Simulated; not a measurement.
**NH3: geometry relaxation**

System: NH3.
Method: RKS PBE0-D4/def2-TZVP.

Figures and captions count atoms from 1; the log counts them from 0 in places.

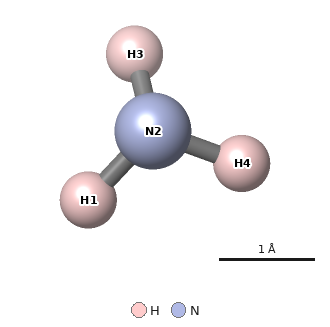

The starting structure (ball-and-stick view, seen at a tilt; atoms are numbered from 1 in the order of the input). Bond lengths as drawn: H–N 1.01 to 1.02 Å.

### The input
```yaml
crystal:
  periodic: [false, false, false]
  atoms:
    - {symbol: H, position_ang: [0.558401, 0.436115, 1.484174]}
    - {symbol: N, position_ang: [0.202381, 0.929704, 0.667933]}
    - {symbol: H, position_ang: [0.941817, 1.514524, 0.293891]}
    - {symbol: H, position_ang: [-0.580513, 1.515940, 0.943394]}
basis:
  gaussian: {orbitals: def2-TZVP}
hamiltonian: {xc: pbe0, dispersion: d4}
relax: {f_tol: 0.005, max_steps: 200}
```

Hardware: 8 threads of Arm Neoverse V1, 23 GiB of memory available, shared host.

Launch command:
```bash
dft run in.yaml --threads 8 --pin off --events-out ev --progress --plain --max-ram 19148MiB
```

### Output
```
Functional definition: PBE0
  name "PBE0"
  cite "Adamo & Barone, J. Chem. Phys. 110, 6158 (1999) doi:10.1063/1.478522"
  cite "Perdew, Burke & Ernzerhof, Phys. Rev. Lett. 77, 3865 (1996) doi:10.1103/PhysRevLett.77.3865"
  parent pbe
  parameter a = 0.25
  parameter kappa = 0.804
  parameter beta = 0.06672455060314922
  exchange = (1 - a)*pbe_x(kappa = kappa, mu = beta*pi^2/3) + a*exact_x
  correlation = pbe_c(beta = beta)
287 factors; their error is unknown
mean field evaluation 1: about -1532.4456 eV, gradient 5.4e1 eV
mean field evaluation 2: about -1527.9504 eV, gradient 6.8e1 eV
mean field evaluation 4: about -1537.7927 eV, gradient 1.2e-1 eV
mean field evaluation 8: about -1537.7910 eV, gradient 2.2e-1 eV
mean field -1537.79110045 eV, -56.5127805892 hartree, gradient 5.8e-6 eV, S^2 0.000000; 0 other end points of the search recorded, 0 dependent functions left out
the calculation of the forces begins
reference -1537.79111690 eV, -56.5127811939 hartree; 5, 5 occupied and 44, 44 virtual orbitals, 287 factors
relax step   1: F+E_penalty+E_count = -1537.80020394 eV  Δ(F+E_penalty+E_count) = +0.000e0 eV  max|allowed force component| = 2.893e-1 eV/Å  Δτ_max = 0.0000 Å  (22 SCF iters, accepted)
these checks for a lower state are left out or cut short: starts, cluster_reference, orbital_swaps, neighbouring_geometries, increment
287 factors; their error is unknown
mean field evaluation 16: about -1537.7975 eV, gradient 9.9e-1 eV
mean field -1537.79781567 eV, -56.5130273692 hartree, gradient 8.7e-6 eV, S^2 0.000000; 0 other end points of the search recorded, 0 dependent functions left out
the calculation of the forces begins
reference -1537.79783203 eV, -56.5130279705 hartree; 5, 5 occupied and 44, 44 virtual orbitals, 287 factors
relax step   2: F+E_penalty+E_count = -1537.80690938 eV  Δ(F+E_penalty+E_count) = -6.705e-3 eV  max|allowed force component| = 1.205e-1 eV/Å  Δτ_max = 0.0117 Å  (25 SCF iters, accepted)
these checks for a lower state are left out or cut short: starts, cluster_reference, orbital_swaps, neighbouring_geometries, increment
287 factors; their error is unknown
mean field -1537.79869168 eV, -56.5130595617 hartree, gradient 8.7e-6 eV, S^2 0.000000; 0 other end points of the search recorded, 0 dependent functions left out
the calculation of the forces begins
reference -1537.79870796 eV, -56.5130601600 hartree; 5, 5 occupied and 44, 44 virtual orbitals, 287 factors
relax step   3: F+E_penalty+E_count = -1537.80782594 eV  Δ(F+E_penalty+E_count) = -9.166e-4 eV  max|allowed force component| = 1.096e-1 eV/Å  Δτ_max = 0.0143 Å  (25 SCF iters, accepted)
these checks for a lower state are left out or cut short: starts, cluster_reference, orbital_swaps, neighbouring_geometries, increment
287 factors; their error is unknown
mean field evaluation 32: about -1537.7993 eV, gradient 2.2e-1 eV
mean field -1537.79931073 eV, -56.5130823115 hartree, gradient 8.6e-6 eV, S^2 0.000000; 0 other end points of the search recorded, 0 dependent functions left out
the calculation of the forces begins
reference -1537.79932701 eV, -56.5130829100 hartree; 5, 5 occupied and 44, 44 virtual orbitals, 287 factors
relax step   4: F+E_penalty+E_count = -1537.80842632 eV  Δ(F+E_penalty+E_count) = -6.004e-4 eV  max|allowed force component| = 3.079e-3 eV/Å  Δτ_max = 0.0025 Å  (26 SCF iters, accepted)
```

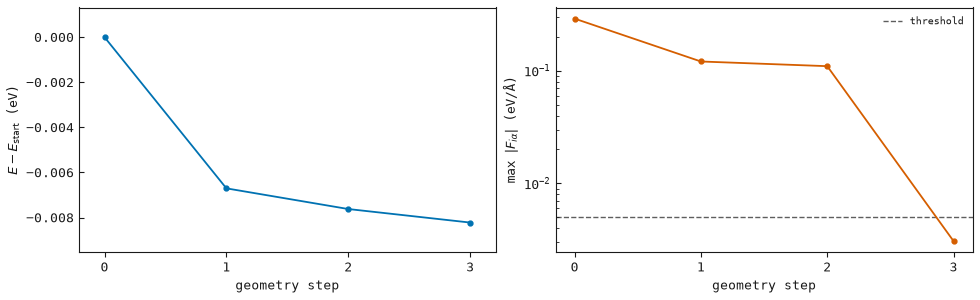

Progress of the relaxation, step by step (the first geometry is step 0 here and step 1 in the log).

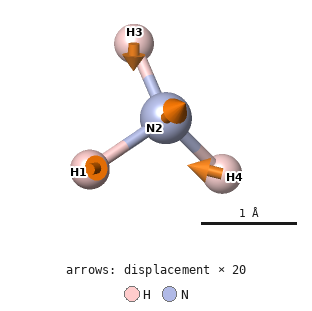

The starting structure with the displacements as orange arrows, magnified 20 times (ball-and-stick view, seen at a tilt). The two geometries are laid on each other by the best rigid fit. After 3 geometry steps the energy has fallen by 0.008 eV. Largest force component: 0.29 eV/Å at the start, 0.0031 eV/Å at the end. The atom that moves furthest after the best rigid fit is N2 (0.023 Å). Largest moves by element: N 0.023 Å, H 0.019 Å. Among the contacts that change: H1–N2 1.018 → 1.013 Å. (Atoms are counted from 1 in the order of the input.)

```
287 factors; their error is unknown
mean field -1537.79931073 eV, -56.5130823115 hartree, gradient 8.6e-6 eV, S^2 0.000000; 1 other end points of the search recorded, 0 dependent functions left out
the calculation of the forces begins
reference -1537.79932701 eV, -56.5130829100 hartree; 5, 5 occupied and 44, 44 virtual orbitals, 287 factors
Total energy: -1537.80844261 eV, -56.5134179018 hartree
Atom 0 at     0.553312     0.452940     1.480818 Å, force    -0.000613     0.002423    -0.002105 eV/Å
Atom 1 at     0.197111     0.913740     0.652463 Å, force    -0.000479    -0.001527     0.000389 eV/Å
Atom 2 at     0.934238     1.515791     0.306738 Å, force    -0.001986    -0.000407     0.002101 eV/Å
Atom 3 at    -0.562575     1.513812     0.949374 Å, force     0.003079    -0.000489    -0.000386 eV/Å
Dipole moment:     0.104386     0.231945     0.243871 e Å
```

### Trajectory as extended XYZ (Å, eV, eV/Å), 4 frames, from step=1 to step=4
```
4
Properties=species:S:1:pos:R:3:forces:R:3 step=1 energy=-1537.80020
H     0.5584    0.4361    1.4842   -0.1403   0.2742  -0.2154
N     0.2024    0.9297    0.6679   -0.0039  -0.1416   0.0424
H     0.9418    1.5145    0.2939   -0.1451  -0.0312   0.1521
H    -0.5805    1.5159    0.9434    0.2893  -0.1014   0.0209
4
Properties=species:S:1:pos:R:3:forces:R:3 step=2 energy=-1537.80691
H     0.5548    0.4464    1.4808   -0.0206   0.0660  -0.0021
N     0.2000    0.9222    0.6609   -0.0207  -0.1205  -0.0758
H     0.9368    1.5143    0.3014   -0.0084   0.0350   0.0405
H    -0.5694    1.5135    0.9464    0.0497   0.0195   0.0374
4
Properties=species:S:1:pos:R:3:forces:R:3 step=3 energy=-1537.80783
H     0.5543    0.4516    1.4826   -0.0468   0.0650  -0.1037
N     0.1966    0.9123    0.6511    0.0240   0.0882   0.0947
H     0.9357    1.5170    0.3060   -0.0868  -0.0698   0.0451
H    -0.5645    1.5153    0.9498    0.1096  -0.0835  -0.0361
4
Properties=species:S:1:pos:R:3:forces:R:3 step=4 energy=-1537.80843
H     0.5533    0.4529    1.4808   -0.0006   0.0024  -0.0021
N     0.1971    0.9137    0.6525   -0.0005  -0.0015   0.0004
H     0.9342    1.5158    0.3067   -0.0020  -0.0004   0.0021
H    -0.5626    1.5138    0.9494    0.0031  -0.0005  -0.0004
```

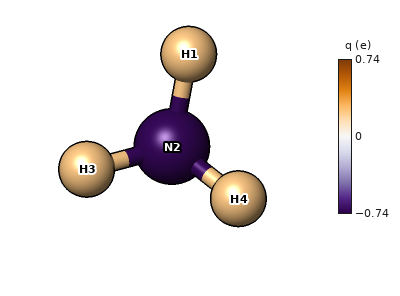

Mulliken charges, as the colour of each atom (ball-and-stick view, seen at a tilt; atoms are numbered from 1 in the order of the input; Mulliken charges depend strongly on the basis). By element: H +0.23 and N −0.70 e.

### Results in brief

- outcome: converged
- total energy: −1537.8084 eV
- mean-field energy: −1537.7993 eV
- dispersion energy: −0.0091 eV
- SCF solution under orbital rotations: stable
- largest force (length of the vector) at the end: 0.003 eV/Å
- dipole moment: 1.69 D
- wall time: 0.6 s (CPU time 2.7 s)
- peak memory: 0.56 GiB
